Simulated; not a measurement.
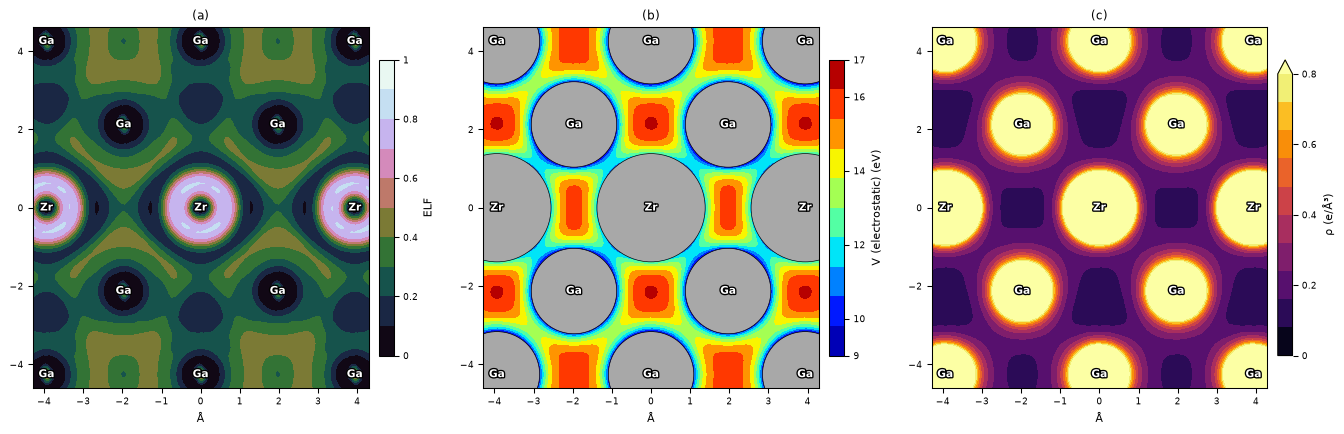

The picture shows: ZrGa$_{3}$. (a) electron localisation function; (b) electrostatic potential energy of an electron; (c) valence charge density (pseudo) on the (100) plane of the conventional cell. Grey discs cover the atomic cores in the potential map.

Space group I4/mmm; computed without spin polarisation.

The calculation used DFT LDA, scalar-relativistic, plane waves, PAW.

Core electrons are frozen (PAW), and the valence fields are smoothed inside the atomic spheres.

Interpret the plot.

Answer. Atoms in the plane: Zr and Ga. Zr–Ga (2.90 Å): ρ at the midpoint is about 0.22 e/Å³; the ELF is about 0.25 at the midpoint; no localised pair shows between them. Ga–Ga (2.90 Å): ρ at the midpoint is about 0.2 e/Å³; the ELF is about 0.35 at the midpoint. Between the atoms the lowest density in this plane is 0.1 e/Å³. The features right at Zr and Ga lie inside the PAW spheres, where the map follows smoothed inner orbitals and isn't to be read closely. Outside the cores the potential energy rises away from the atoms and is highest about 1.9 Å from the nearest atoms; its zero is arbitrary.

Does the calculation make it a metal, or give it a gap?

Answer. It is gapless in this calculation (a metal or semimetal).

Time and hardware: the LDA single point behind this (4 atoms in its input) needed 75 s on 2 threads of Intel Xeon at 2.5 GHz (Skylake/Cascade Lake), with a peak memory of 0.64 GiB. Command: `dft run input.yaml --threads 2 --pin off --max-ram 4096MiB --backend cpu --events-out ev --progress --plain --runs-dir out`. The host was shared, so the time is rough. The program was a development build.
